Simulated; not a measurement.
# Charge state +1 of V_O (site 1) in K2MoO4 (C2/m)

Aim: the structure, spin and electronic states of V_O (site 1) in K2MoO4 (C2/m) with charge +1. The model is a cell of 56 host atoms with 1 O taken out.

Calculated with an electronic-structure code; plane-wave PAW DFT, LDA; relaxation and single points of a defect supercell at fixed charge in a uniform background.

## (1) Set-up

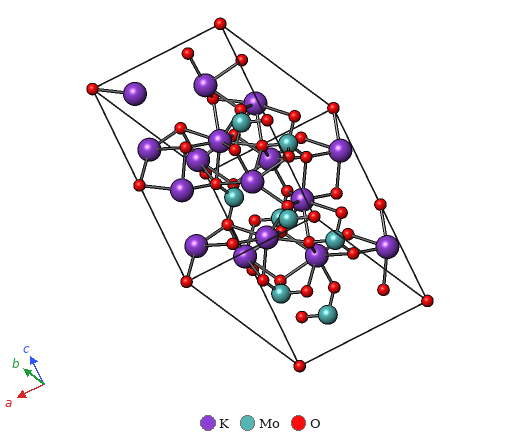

The cell as given, from a free direction (potassium purple, molybdenum teal, oxygen red). Bonds to atoms that aren't drawn are left out. Some periodic images of atoms are drawn too.

The cell holds 55 atoms: 16 K, 8 Mo and 31 O. Its edges and angles: a = 9.378 Å, b = 11.077 Å, c = 13.378 Å, α = 43.8°, β = 91.4°, γ = 81.2°. It derives from K2MoO4 (space group C2/m). Nearest the centre at fractional (0.342, 0.728, 0.414): Mo23 at 1.76 Å, K1 at 2.66 Å, K9 at 2.68 Å, K5 at 2.81 Å, K14 at 2.83 Å, O54 at 2.85 Å, O35 at 2.87 Å, O42 at 2.88 Å. The cell carries charge +1.

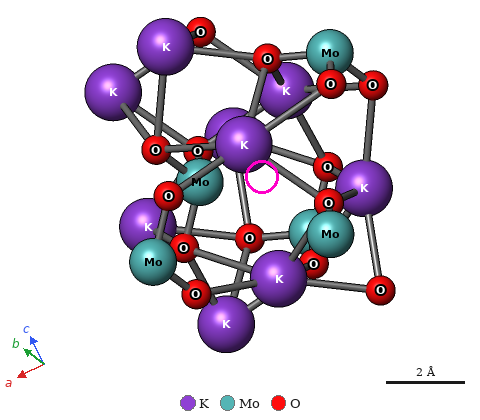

The atoms within 5 Å of the centre. A ring marks the centre wherever it is empty.

The host's dielectric constants go in as inputs: (2.71, 2.75, 2.72) for the electrons alone, principal values (5.40, 6.49, 13.84) with the ions, from a response run on this crystal (DFPT, PBEsol) at that run's own cell.

The cell's shortest repeat is 9.4 Å.

The run is spin-polarised, with the moment locked to 1 μB.

## (2) Relaxing the atoms, LDA

Each atom starts 0.05 Å or so off its site in a random direction. Forces are taken at the zone centre alone. The cell holds 1 electron fewer than the neutral one, with a uniform background that keeps it neutral on the whole. The electron count is odd, so at least one spin is unpaired; this run locks the moment at 1 μB.

qp1_M1.relax_smeared/input.yaml

```yaml
crystal:
  lattice:
    - [-3.14470293, 5.87217824, 6.6008372]
    - [8.87602694, 0.0, 6.62766827]
    - [12.02072987, 5.87217824, 0.02683107]
  atoms:
    - { symbol: K, position: [0.1368419, 0.62681603, 0.3631581] }
    - { symbol: K, position: [0.1368419, 0.62681603, 0.8631581] }
    - { symbol: K, position: [0.6368419, 0.12681603, 0.3631581] }
    - { symbol: K, position: [0.6368419, 0.12681603, 0.8631581] }
    - { symbol: K, position: [0.3631581, 0.87318397, 0.1368419] }
    - { symbol: K, position: [0.3631581, 0.87318397, 0.6368419] }
    - { symbol: K, position: [0.8631581, 0.37318397, 0.1368419] }
    - { symbol: K, position: [0.8631581, 0.37318397, 0.6368419] }
    - { symbol: K, position: [0.20412279, 0.04848965, 0.29587721] }
    - { symbol: K, position: [0.20412279, 0.04848965, 0.79587721] }
    - { symbol: K, position: [0.70412279, 0.54848965, 0.29587721] }
    - { symbol: K, position: [0.70412279, 0.54848965, 0.79587721] }
    - { symbol: K, position: [0.29587721, 0.45151035, 0.20412279] }
    - { symbol: K, position: [0.29587721, 0.45151035, 0.70412279] }
    - { symbol: K, position: [0.79587721, 0.95151035, 0.20412279] }
    - { symbol: K, position: [0.79587721, 0.95151035, 0.70412279] }
    - { symbol: Mo, position: [0.47570248, 0.30069623, 0.02429752] }
    - { symbol: Mo, position: [0.47570248, 0.30069623, 0.52429752] }
    - { symbol: Mo, position: [0.97570248, 0.80069623, 0.02429752] }
    - { symbol: Mo, position: [0.97570248, 0.80069623, 0.52429752] }
    - { symbol: Mo, position: [0.02429752, 0.19930377, 0.47570248] }
    - { symbol: Mo, position: [0.02429752, 0.19930377, 0.97570248] }
    - { symbol: Mo, position: [0.52429752, 0.69930377, 0.47570248] }
    - { symbol: Mo, position: [0.52429752, 0.69930377, 0.97570248] }
    - { symbol: O, position: [0.41367825, 0.5165381, 0.34209151] }
    - { symbol: O, position: [0.41367825, 0.5165381, 0.84209151] }
    - { symbol: O, position: [0.91367825, 0.0165381, 0.34209151] }
    - { symbol: O, position: [0.91367825, 0.0165381, 0.84209151] }
    - { symbol: O, position: [0.34209151, 0.72769215, 0.41367825] }
    - { symbol: O, position: [0.34209151, 0.72769215, 0.91367825] }
    - { symbol: O, position: [0.84209151, 0.22769215, 0.41367825] }
    - { symbol: O, position: [0.84209151, 0.22769215, 0.91367825] }
    - { symbol: O, position: [0.08632175, 0.9834619, 0.15790849] }
    - { symbol: O, position: [0.08632175, 0.9834619, 0.65790849] }
    - { symbol: O, position: [0.58632175, 0.4834619, 0.15790849] }
    - { symbol: O, position: [0.58632175, 0.4834619, 0.65790849] }
    - { symbol: O, position: [0.15790849, 0.77230785, 0.08632175] }
    - { symbol: O, position: [0.15790849, 0.77230785, 0.58632175] }
    - { symbol: O, position: [0.65790849, 0.27230785, 0.08632175] }
    - { symbol: O, position: [0.65790849, 0.27230785, 0.58632175] }
    - { symbol: O, position: [0.13795335, 0.22267637, 0.36204665] }
    - { symbol: O, position: [0.13795335, 0.22267637, 0.86204665] }
    - { symbol: O, position: [0.63795335, 0.72267637, 0.36204665] }
    - { symbol: O, position: [0.63795335, 0.72267637, 0.86204665] }
    - { symbol: O, position: [0.36204665, 0.27732363, 0.13795335] }
    - { symbol: O, position: [0.36204665, 0.27732363, 0.63795335] }
    - { symbol: O, position: [0.86204665, 0.77732363, 0.13795335] }
    - { symbol: O, position: [0.86204665, 0.77732363, 0.63795335] }
    - { symbol: O, position: [0.47570732, 0.14124695, 0.02429268] }
    - { symbol: O, position: [0.47570732, 0.14124695, 0.52429268] }
    - { symbol: O, position: [0.97570732, 0.64124695, 0.02429268] }
    - { symbol: O, position: [0.97570732, 0.64124695, 0.52429268] }
    - { symbol: O, position: [0.02429268, 0.35875305, 0.47570732] }
    - { symbol: O, position: [0.02429268, 0.35875305, 0.97570732] }
    - { symbol: O, position: [0.52429268, 0.85875305, 0.47570732] }
    - { symbol: O, position: [0.52429268, 0.85875305, 0.97570732] }
  supercell: [1, 1, 1]
  defects: [{ vacancy: 28 }]
total_charge: 1
basis:
  ecutwfc: 420
  xc_grid: 2
hamiltonian:
  xc: lda
kpoints:
  mp_grid: { grid: [1, 1, 1] }
magnetization:
  spin_polarized: true
  initial_magnetization: 1
  spin_locking: { lock_magnetization: hard }
scf:
  occupations: { method: fermi_dirac, width: 0.01 }
  max_iter: 60
output:
  forces: true
  charged_corrections:
    epsilon: [2.71, 2.75, 2.72]
    static_epsilon: [[6.43, 0.0, -0.24], [0.0, 13.84, 0.0], [-0.24, 0.0, 5.46]]
relax:
  f_tol: 0.01
  max_steps: 80
  random_displacement: { amplitude: 0.05, seed: 7 }
checkpoint:
  write: "../qp1_M1.relax_smeared.run"
  compress: false
  write_wavefunctions: true
  write_every: 100000
```

The run is started by

```sh
> dft run input.yaml --threads 4 --pin off --max-ram 7536MiB --backend cpu --events-out ev --progress --plain --runs-dir out
```

Numbers of over 12 decimals in the logs are rounded to 6 here.

Log:

```text
[... repeated set-up lines and file paths are left out, and long positions are rounded to six places ...]
Engine: dft, x86_64-unknown-linux-gnu
Pseudopotentials: kind: paw
Pseudopotential: K, paw, valence charge 9, recommended cutoff 420 eV (normal), K.paw
Pseudopotential: Mo, paw, valence charge 14, recommended cutoff 420 eV (normal), Mo.paw
Pseudopotential: O, paw, valence charge 6, recommended cutoff 420 eV (normal), O.paw
Functional definition: SPW92
  exchange = slater_x
  correlation = pw_c
Crystal: 55 atoms, lattice volume = 932.869 Å³
Basis set: ecut = 420 eV, 18213 PW (Γ), exchange–correlation on 128×150×180 points (8 copies of the dense FFT grid, shifted against one another)
Bands: 276, of which v1, the nominal top of the filled ones, is band 221 counted from 1 (220 counted from 0)
Symmetry: 1 space group operations
k-points: 1
Non-local potential: K, projectors of the file, l = 0: 3, l = 1: 2, l = 2: 2
Non-local potential: Mo, projectors of the file, l = 0: 3, l = 1: 2, l = 2: 2, l = 3: 1
Non-local potential: O, projectors of the file, l = 0: 2, l = 1: 2, l = 2: 1
PAW form: soft (Blöchl's): semilocal exchange-correlation on the pseudo side does not see the compensation charge
PAW frozen core: K, regenerated for the run's functional, and the local potential with it (the file was generated under x = pbe(κ = 0.804, μ = 0.219515), c = pbe(β = 0.066725))
PAW frozen core: Mo, regenerated for the run's functional, and the local potential with it (the file was generated under x = pbe(κ = 0.804, μ = 0.219515), c = pbe(β = 0.066725))
PAW frozen core: O, regenerated for the run's functional, and the local potential with it (the file was generated under x = pbe(κ = 0.804, μ = 0.219515), c = pbe(β = 0.066725))
PAW one-centre angular grid: K, 110 points (default); XC on 64 Gauss nodes
PAW one-centre angular grid: Mo, 590 points (default); XC on 64 Gauss nodes
PAW one-centre angular grid: O, 110 points (default); XC on 64 Gauss nodes
Initial density: superposition of atomic densities (chi_scale 0.1, normalization cell, long waves kept (reshape's long-wave potential 0.24 eV rms))
Starting moments: Σ|m| = 1 μB on 55 of 55 sites
Initial wavefunctions: pseudopotential atomic-orbital guess
Functional: x = slater, c = lda
SCF iter   1: F=—  HF=-79913.136830 eV  |F-HF|=—  |Δ(HF+E_count)|=         —  Δρ=4.40e-2 (↑4.40e-2 ↓4.39e-2)  dr2=1.64e2  dr2_m=3.75e-2  M=1.000 μB ∫|m|=1.021 μB  β_m=0.30  ethr=3.10e-3  ⟨swp⟩=7.0  Hψ=2312  notcnv=0  defer=34
preconditioner: auto → Resta (q_TF=auto, 2.408 Å⁻¹)  ε∞=3.9  [insulator: Δε(μ)=0.073 eV  Ē_g=13.295 eV  σ=0.010 eV  W_gap=0.95  n_scr=216 (ndim 8)  ℏωp=22.6 eV  f_vac=0.000  D(μ)=4.89/eV (n_scr^D=18)  ε∞_Penn≈3.9]
spin=Collinear: Resta preconditioning applied to the charge; magnetization (m = ρ↑ − ρ↓) channel mixes plain (no charge-response kernel on spin).
SCF iter   2: F=—  HF=-79920.038855 eV  |F-HF|=—  |Δ(HF+E_count)|=    6.90e0  Δρ=2.51e-2 (↑2.48e-2 ↓2.51e-2)  dr2=4.82e1  dr2_m=6.06e-2  M=1.000 μB ∫|m|=1.045 μB  β_m=0.47  ethr=3.10e-3  ⟨swp⟩=4.0  Hψ=1087  notcnv=0  defer=98
SCF iter   3: F=—  HF=-79933.395592 eV  |F-HF|=—  |Δ(HF+E_count)|=    1.34e1  Δρ=8.74e-3 (↑8.74e-3 ↓8.68e-3)  dr2=4.44e0  dr2_m=2.68e-2  M=1.000 μB ∫|m|=1.043 μB  β_m=0.67  ethr=3.10e-3  ⟨swp⟩=5.0  Hψ=987  notcnv=0  defer=98
SCF iter   4: F=—  HF=-79935.438494 eV  |F-HF|=—  |Δ(HF+E_count)|=    2.04e0  Δρ=3.73e-3 (↑3.73e-3 ↓3.61e-3)  dr2=5.70e-1  dr2_m=2.65e-3  M=1.000 μB ∫|m|=1.058 μB  β_m=0.74  ethr=1.01e-3  ⟨swp⟩=5.5  Hψ=945  notcnv=0  defer=98
SCF iter   5: F=—  HF=-79935.618273 eV  |F-HF|=—  |Δ(HF+E_count)|=   1.80e-1  Δρ=1.60e-3 (↑1.60e-3 ↓1.57e-3)  dr2=1.10e-1  dr2_m=6.09e-4  M=1.000 μB ∫|m|=1.060 μB  β_m=0.72  ethr=1.29e-4  ⟨swp⟩=7.5  Hψ=1034  notcnv=0  defer=99
SCF iter   6: F=—  HF=-79935.617356 eV  |F-HF|=—  |Δ(HF+E_count)|=         —  Δρ=6.88e-4 (↑6.71e-4 ↓6.88e-4)  dr2=2.18e-2  dr2_m=4.86e-4  M=1.000 μB ∫|m|=1.074 μB  β_m=0.72  ethr=2.50e-5  ⟨swp⟩=7.0  Hψ=977  notcnv=0  defer=99
SCF iter   7: F=—  HF=-79935.617974 eV  |F-HF|=—  |Δ(HF+E_count)|=   6.18e-4  Δρ=2.66e-4 (↑2.33e-4 ↓2.66e-4)  dr2=4.12e-3  dr2_m=7.47e-5  M=1.000 μB ∫|m|=1.076 μB  β_m=0.86  ethr=4.95e-6  ⟨swp⟩=6.0  Hψ=759  notcnv=0  defer=99
SCF iter   8: F=—  HF=-79935.617921 eV  |F-HF|=—  |Δ(HF+E_count)|=   5.37e-5  Δρ=1.15e-4 (↑1.14e-4 ↓1.15e-4)  dr2=6.37e-4  dr2_m=1.78e-6  M=1.000 μB ∫|m|=1.079 μB  β_m=0.80  ethr=9.34e-7  ⟨swp⟩=5.5  Hψ=889  notcnv=0  defer=99
SCF iter   9: F=—  HF=-79935.617876 eV  |F-HF|=—  |Δ(HF+E_count)|=   4.43e-5  Δρ=4.53e-5 (↑4.53e-5 ↓4.40e-5)  dr2=1.19e-4  dr2_m=2.50e-7  M=1.000 μB ∫|m|=1.079 μB  β_m=0.82  ethr=1.44e-7  ⟨swp⟩=2.0  Hψ=949  notcnv=0  defer=98
SCF iter  10: F=—  HF=-79935.617869 eV  |F-HF|=—  |Δ(HF+E_count)|=   7.41e-6  Δρ=1.36e-5 (↑1.36e-5 ↓1.29e-5)  dr2=1.40e-5  dr2_m=4.07e-8  M=1.000 μB ∫|m|=1.079 μB  β_m=0.83  ethr=2.70e-8  ⟨swp⟩=2.0  Hψ=895  notcnv=0  defer=98
SCF iter  11: F=—  HF=-79935.617870 eV  |F-HF|=—  |Δ(HF+E_count)|=   9.44e-7  Δρ=7.16e-6 (↑6.68e-6 ↓7.16e-6)  dr2=1.62e-6  dr2_m=1.56e-8  M=1.000 μB ∫|m|=1.079 μB  β_m=0.83  ethr=3.17e-9  ⟨swp⟩=2.0  Hψ=909  notcnv=0  defer=98
SCF iter  12: F=—  HF=-79935.617870 eV  |F-HF|=—  |Δ(HF+E_count)|=   5.10e-7  Δρ=2.87e-6 (↑2.87e-6 ↓2.64e-6)  dr2=2.49e-7  dr2_m=8.72e-10  M=1.000 μB ∫|m|=1.079 μB  β_m=0.78  ethr=3.68e-10  ⟨swp⟩=2.0  Hψ=983  notcnv=0  defer=98
SCF iter  13: F=-79935.617870 eV  HF=-79935.617870 eV  |F-HF|=3.72e-8  |Δ(HF+E_count)|=   6.59e-8  Δρ=1.13e-6 (↑1.13e-6 ↓1.13e-6)  dr2=5.91e-8  dr2_m=7.33e-11  M=1.000 μB ∫|m|=1.079 μB  ethr=5.64e-11  ⟨swp⟩=1.0  Hψ=1463  notcnv=0
SCF 1 converged in 13 iterations: F = -79935.617870 eV  dr2 = 5.91e-8
  greatest PAW one-centre occupation: 1.000 electrons in one spin orbital (limit 2), on the Mo atom at site 22 (counted from 0), in its partial waves of l = 0
relax step   1: F+E_penalty+E_count = -79935.61787028 eV  Δ(F+E_penalty+E_count) = +0.000e0 eV  max|allowed force component| = 5.355e0 eV/Å  Δτ_max = 0.0000 Å  (13 SCF iters, dr2 threshold 2.50e-6 eV, accepted)
[... the SCF cycles and remarks between the steps are left out from here to the last step ...]
relax step   2: F+E_penalty+E_count = -79937.47457448 eV  Δ(F+E_penalty+E_count) = -1.857e0 eV  max|allowed force component| = 1.205e0 eV/Å  Δτ_max = 0.1949 Å  (7 SCF iters, dr2 threshold 1.00e-4 eV, accepted)
relax step   3: F+E_penalty+E_count = -79937.70885687 eV  Δ(F+E_penalty+E_count) = -2.343e-1 eV  max|allowed force component| = 1.610e-1 eV/Å  Δτ_max = 0.2000 Å  (6 SCF iters, dr2 threshold 9.07e-5 eV, accepted)
[...]
relax step  15: F+E_penalty+E_count = -79938.22072595 eV  Δ(F+E_penalty+E_count) = -2.452e-3 eV  max|allowed force component| = 1.655e-1 eV/Å  Δτ_max = 0.1463 Å  (8 SCF iters, dr2 threshold 7.44e-7 eV, accepted)
relax step  16: F+E_penalty+E_count = -79938.20799668 eV  Δ(F+E_penalty+E_count) = +1.273e-2 eV  max|allowed force component| = 1.499e-1 eV/Å  Δτ_max = 0.2000 Å  (8 SCF iters, dr2 threshold 3.48e-6 eV, rejected (line search))
relax step  17: F+E_penalty+E_count = -79938.22601913 eV  Δ(F+E_penalty+E_count) = -5.293e-3 eV  max|allowed force component| = 7.474e-2 eV/Å  Δτ_max = 0.0506 Å  (10 SCF iters, accepted)
relax step  18: F+E_penalty+E_count = -79938.22602727 eV  Δ(F+E_penalty+E_count) = -8.138e-6 eV  max|allowed force component| = 4.062e-2 eV/Å  Δτ_max = 0.0405 Å  (7 SCF iters, dr2 threshold 1.14e-6 eV, accepted)
relax step  19: F+E_penalty+E_count = -79938.22273974 eV  Δ(F+E_penalty+E_count) = +3.288e-3 eV  max|allowed force component| = 1.340e-1 eV/Å  Δτ_max = 0.0899 Å  (8 SCF iters, dr2 threshold 3.37e-7 eV, rejected (line search))
relax step  20: F+E_penalty+E_count = -79938.22682632 eV  Δ(F+E_penalty+E_count) = -7.990e-4 eV  max|allowed force component| = 1.579e-2 eV/Å  Δτ_max = 0.0262 Å  (9 SCF iters, accepted)
SCF iter   1: F=—  HF=-79938.226262 eV  |F-HF|=—  |Δ(HF+E_count)|=         —  Δρ=1.57e-4 (↑1.57e-4 ↓1.56e-4)  dr2=8.00e-4  dr2_m=6.67e-6  M=1.000 μB ∫|m|=1.055 μB  β_m=0.65  ethr=7.24e-7  ⟨swp⟩=4.0  Hψ=1334  notcnv=0  defer=102
SCF iter   2: F=—  HF=-79938.226931 eV  |F-HF|=—  |Δ(HF+E_count)|=   6.69e-4  Δρ=5.64e-5 (↑5.64e-5 ↓5.52e-5)  dr2=8.56e-5  dr2_m=1.10e-6  M=1.000 μB ∫|m|=1.055 μB  β_m=0.58  ethr=1.81e-7  ⟨swp⟩=2.0  Hψ=824  notcnv=0  defer=102
SCF iter   3: F=—  HF=-79938.226912 eV  |F-HF|=—  |Δ(HF+E_count)|=   1.90e-5  Δρ=1.95e-5 (↑1.95e-5 ↓1.90e-5)  dr2=1.14e-5  dr2_m=9.62e-8  M=1.000 μB ∫|m|=1.055 μB  β_m=0.72  ethr=1.94e-8  ⟨swp⟩=2.5  Hψ=941  notcnv=0  defer=102
SCF iter   4: F=—  HF=-79938.226911 eV  |F-HF|=—  |Δ(HF+E_count)|=   1.72e-6  Δρ=5.83e-6 (↑5.73e-6 ↓5.83e-6)  dr2=1.48e-6  dr2_m=1.79e-9  M=1.000 μB ∫|m|=1.055 μB  β_m=0.72  ethr=2.57e-9  ⟨swp⟩=2.0  Hψ=835  notcnv=0  defer=102
SCF iter   5: F=—  HF=-79938.226911 eV  |F-HF|=—  |Δ(HF+E_count)|=   2.71e-7  Δρ=2.12e-6 (↑2.12e-6 ↓2.07e-6)  dr2=1.94e-7  dr2_m=1.05e-9  M=1.000 μB ∫|m|=1.055 μB  β_m=0.86  ethr=3.35e-10  ⟨swp⟩=2.0  Hψ=895  notcnv=0  defer=102
SCF iter   6: F=-79938.226911 eV  HF=-79938.226911 eV  |F-HF|=4.13e-8  |Δ(HF+E_count)|=   4.79e-8  Δρ=1.05e-6 (↑1.05e-6 ↓1.05e-6)  dr2=5.32e-8  dr2_m=5.20e-11  M=1.000 μB ∫|m|=1.055 μB  ethr=2.27e-11  ⟨swp⟩=2.0  Hψ=1789  notcnv=0
SCF 21 converged in 6 iterations: F = -79938.226911 eV  dr2 = 5.32e-8
relax step  21: F+E_penalty+E_count = -79938.22691079 eV  Δ(F+E_penalty+E_count) = -8.447e-5 eV  max|allowed force component| = 7.163e-3 eV/Å  Δτ_max = 0.0065 Å  (6 SCF iters, accepted)
NSCF: frozen V_eff on 1 k-points
the band table was solved once a step of the walk had ended and its energy, with any forces and stress, was formed, with the checks that follow a solve (2141 applications of the Hamiltonian). They found nothing against the state; [...]
SCF converged after 6 iterations
Stability checked in part: among states of this total moment the steps that led to this state did not find it unstable. No probe was made; neither looks for a lower state of another moment (fixed_total_moment; see scf.lower_state_search)
Magnetization: 1.0000 μB (221.0000 up, 220.0000 down)
Absolute magnetization: 1.0593 μB (∫|ρ↑−ρ↓|, with the PAW one-centre terms)
Spin contamination: 0.0015 ħ² per cell (⟨S²⟩ above its minimum at these occupations)
Per-site moments (μB) at R_I (Å): [(0.000182258, 1.056844), (3.201677967156817e-5, 1.064666), (0.000136145, 1.093852), [... 52 left out ...]
Free energy (F): -79938.226911 eV
Harris-Foulkes:  -79938.226911 eV  (|F-HF|=4.13e-8)
Internal energy: -79938.226911 eV  (E = F + TS)
E sigma→0 (E₀):  -79938.226911 eV
Fermi energy:    7.059559 (↑ 7.195446, ↓ 5.582239) eV
--- Per-component energies (eV) ---
  E_band       = -4024.877207
  E_kinetic    = 12962.096700
  E_local      = -35167.883572  (includes V_loc(G=0)·N_el)
  E_nonlocal   = 2963.467130
  E_hartree    = 12660.285931
  E_xc         = -5814.293490
  E_vxc        = -7309.371433  (∫ρ·V_xc dr)
  E_paw        = -41146.873995  (= ΣΔE_a)
  E_vpaw       = -2793.832219  (= ΣTr[D̂ρ^β])
  E_aug_tail   = 0.077545  (compensation charges beyond the density's cutoff)
  E_ewald      = -26406.010254
  E_core_change = 10.907095  (= ΣΔE_core)
  E_smearing   = -0.000000  (= −TS)
  E_closure    = 0.000000  (closes the sum)
  E_deformation_potential = 13.983648  (in the stress; not in F)
  Σ components = -79938.226911   (vs F -79938.226911, Δ=0.00e0)
--- Forces (eV/Å), atoms counted from 1 ---
  atom   1  K      0.00004423    -0.00043211    -0.00015901
  atom   2  K      0.00176292    -0.00047458    -0.00015070
  [... 2 atoms left out ...]
  atom   5  K     -0.00162211     0.00020900    -0.00018732
  [... 3 atoms left out ...]
  atom   9  K      0.00081957    -0.00080926     0.00049220
  [... 4 atoms left out ...]
  atom  14  K     -0.00346262     0.00035148     0.00043604
  [... 8 atoms left out ...]
  atom  23  Mo     0.00441352     0.00097449    -0.00158199
  [... 1 atom left out ...]
  atom  25  O     -0.00142470     0.00243617    -0.00098129
  [... 6 atoms left out ...]
  atom  32  O      0.00133097     0.00175132    -0.00092394
  [... 2 atoms left out ...]
  atom  35  O     -0.00103800     0.00115102     0.00083351
  [... 6 atoms left out ...]
  atom  42  O     -0.00304983     0.00272778    -0.00102028
  [... 11 atoms left out ...]
  atom  54  O      0.00085102    -0.00020532    -0.00023844
  [... 1 atom left out ...]
  max |Σ_I F_I| component: 5.89e-5 eV/Å
--- Charged-cell corrections in eV (Makov–Payne, q = +1.000 e, ε = [[6.430, 0.000, -0.240], [0.000, 13.840, 0.000], [-0.240, 0.000, 5.460]]) ---
  F (periodic)     = -79938.226911  (uncorrected; the corrections below are reported, never added to it)
  E_corr1          = +0.256067  (monopole, q²α_M/2ε̄L, of the cell on which ε is isotropic)
  F Makov-Payne    = -79937.970843  (F + E_corr1; no measured alignment; for a localised charge, not one spread in a band: unchecked)
  no potential alignment in this run, which stands beside a crystal: run the host's input off dft write-host-input, and read the two finished runs by dft place-levels (neither reads a slab, a wire or a sheet, whose cell leaves a vacuum)
--- Band table (eV) ---
  k-point 0 ↑: bands = ["-56.6083", "-56.1777", "-56.1415", "-56.1093", [... 268 left out ...] "12.2192", "12.2572", "12.3913", "12.4488"]
  k-point 0 ↓: bands = ["-56.5816", "-56.1776", "-56.1408", "-56.1080", [... 268 left out ...] "12.2360", "12.2743", "12.4030", "12.4580"]
--- Relaxed structure (21 steps of the walk, 17 accepted, 0 SCFs on fresh bases) ---
  F+E_penalty+E_count = -79938.22691079 eV   max|allowed force component| = 7.163e-3 eV/Å
  atoms:
    - { symbol: K, position: [0.107315, 0.635929, 0.351763] }
    - { symbol: K, position: [0.137196, 0.628528, 0.861529] }
    [... 2 atoms left out ...]
    - { symbol: K, position: [0.356462, 0.894946, 0.106496] }
    [... 3 atoms left out ...]
    - { symbol: K, position: [0.207681, 0.050577, 0.292351] }
    [... 4 atoms left out ...]
    - { symbol: K, position: [0.295064, 0.436575, 0.727444] }
    [... 8 atoms left out ...]
    - { symbol: Mo, position: [0.526944, 0.681601, 0.465380] }
    [... 1 atom left out ...]
    - { symbol: O, position: [0.405778, 0.585455, 0.413791] }
    [... 6 atoms left out ...]
    - { symbol: O, position: [0.092920, 0.978256, 0.160830] }
    [... 2 atoms left out ...]
    - { symbol: O, position: [0.567689, 0.470240, 0.653234] }
    [... 6 atoms left out ...]
    - { symbol: O, position: [0.655005, 0.715671, 0.358977] }
    [... 11 atoms left out ...]
    - { symbol: O, position: [0.497360, 0.847472, 0.460146] }
    [... 1 atom left out ...]
```

Wall time 5 min (4 threads of AMD EPYC 7R43, shared host); peak memory 1.8 GiB; 19 min of CPU time.

(Part 1 of 2 ends here.)

[Logs are printed without paths, hosts, clocks, repeated set-up lines and the standing remarks that a program may print on its own settings, such as how far it seeks lower states.]

[Hosts, paths, dates, database ids (printed as entryN), source tags and the programs' standing remarks are cut or masked in the printed files.]

[A defect's name tells the site on which it was built; relaxed atoms can leave that site.]

[For some hosts the program warned that the k-mesh of the response run may be too coarse for force constants and the static dielectric constant; such warnings are not shown here.]
